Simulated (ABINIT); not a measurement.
# The band structure of MgS

MgS, cubic, space group F4̄3m (No. 216), with a = 5.666 Å. The plot shows bands computed with LDA in ABINIT (a plane-wave cutoff of 1034 eV). Dots are the computed points. Zero is the top of the valence band.

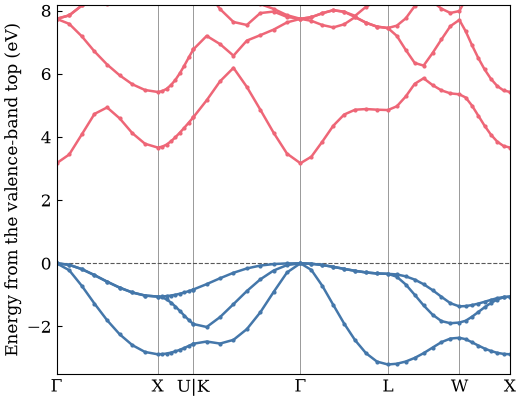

## Questions

1. Where on the path does the valence band peak?
2. Where is the bottom of the conduction band?
3. Is the gap on this path direct, and how large is it?

## Answers

1. At Γ.
2. At Γ.
3. Direct, 3.17 eV.

Gaps from LDA tend to fall short of measured ones, often by a third or more. MgS normally takes another structure (Fm3̄m).

Measured cost of this study's runs, whether or not they are used above (ABINIT, LDA, MgS, 2 atoms, cutoff 38 Ha), all on 1 thread of Arm Neoverse V1, shared host:

| run | k-mesh | wall time |
| --- | --- | --- |
| SCF | 6×6×6 | 23 s |
| bands | – | 35 s |

Each time is that of one step. Some steps read the files of earlier runs, which need not all be listed here.
